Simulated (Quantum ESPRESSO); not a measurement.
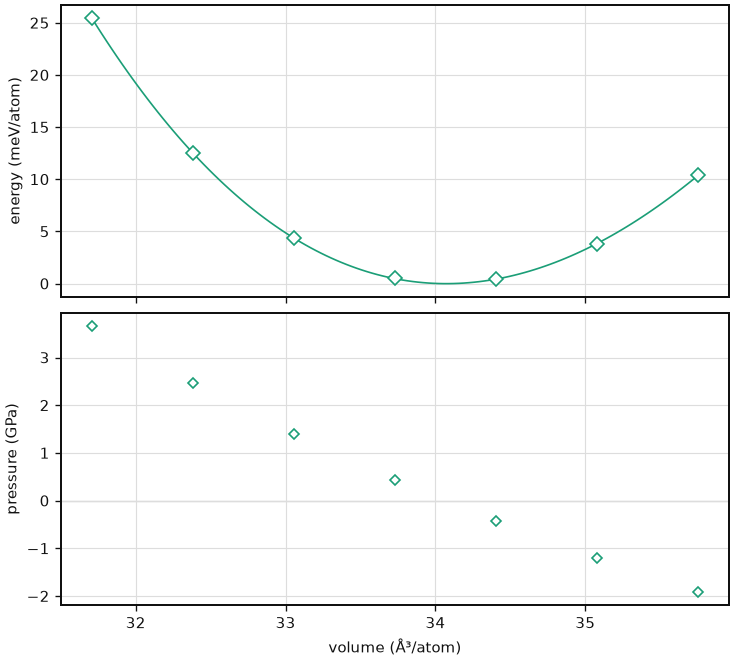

The plot gives the computed energy and pressure against volume for TePb, space group Fm-3m (No. 225).

Starting cell:
```xyz
2
Lattice="0.0000 3.2310 3.2310 3.2310 0.0000 3.2310 3.2310 3.2310 0.0000" Properties=species:S:1:pos:R:3 pbc="T T T"
Pb    0.0000    0.0000    0.0000
Te    3.2310    3.2310    3.2310
```

Method: plane-wave DFT, no spin polarisation; energies at scaled volumes of the given cell, shape and fractions fixed, counted from the fit's minimum, third-order Birch-Murnaghan fit (Quantum ESPRESSO 7.5). Level: r2SCAN.

k mesh 4×4×4; occupations Fermi–Dirac; smearing width 0.05 eV; potentials SG15 PBE 1.2; wave cutoff 952.4 eV; density cutoff 3810 eV.

Question: How stiff is the solid, and where is its volume at rest?

Answer: A third-order Birch–Murnaghan fit gives V0 = 34.07 Å³/atom, B0 = 43.7 GPa and B′ = 4.3.

Question: Read off the course of the pressure.

Answer: It falls from 3.66 GPa at volume 31.71 Å³/atom to −1.91 GPa at 35.75 Å³/atom, and changes sign near 34.07 Å³/atom.

Caveats: coarse k mesh; potentials made for another functional; spin-orbit coupling left out, heavy elements.

The r2SCAN equation of state behind this (2 atoms in its input) took 8.1 min of wall time on 4 MPI ranks of Intel Xeon Platinum 8259CL (Skylake/Cascade Lake). The command was `OMP_NUM_THREADS=1 mpirun -n 4 pw.x -nk 2 -in pw.in > pw.out`. The host was shared with other jobs, which can slow a run.
